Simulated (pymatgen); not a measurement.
# X-ray and neutron powder patterns of Li₂FeP₂O₇

Li₂FeP₂O₇ in the monoclinic space group C2/c, a = 14.635 Å, b = 5.700 Å, c = 7.954 Å and β = 118.6° (computed by DFT). Both patterns were computed from this one structure by kinematic theory, for Cu Kα radiation (1.5418 Å) and neutrons of 1.594 Å (nuclear scattering alone). The axis d doesn’t depend on the wavelength, so lines of the same planes stand at the same place.

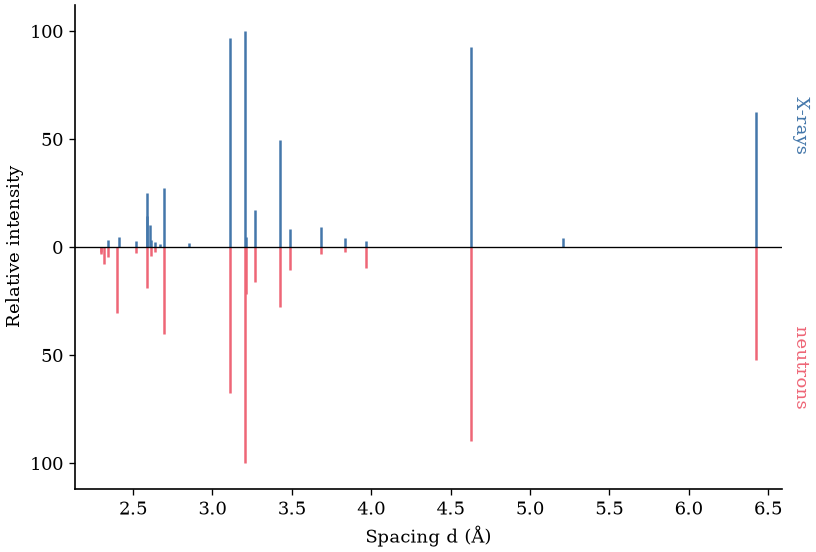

(112̄), at d = 3.202 Å, is the strongest line with both in the range shown. (312̄) goes from 97 % with X-rays to 67 % with neutrons. X-rays scatter from electrons, so Fe with 26 of them outweighs Li with 3, and the atoms' scattering falls off towards small d. Neutrons scatter from nuclei, without such a fall-off, and with scattering lengths that have nothing to do with the number of electrons: 9.4 fm for Fe, 5.1 fm for P, 5.8 fm for O and −1.9 fm for Li. The negative sign of Li means a phase opposite to that of the other nuclei. The X-ray pattern was computed with B factors of 0.6 to 0.9 Å², the neutron pattern with the atoms at rest. Both patterns are scaled to their strongest line in the range shown; lines under about 2 % are missing. The run says nothing on whether this crystal structure is the stable one.

What the underlying runs cost (pymatgen, Li2FeP2O7), all on 1 thread of Arm Neoverse V2, shared host:

| run | wall time |
| --- | --- |
| X-ray powder pattern | 1.3 s |
| neutron powder pattern | 1.3 s |
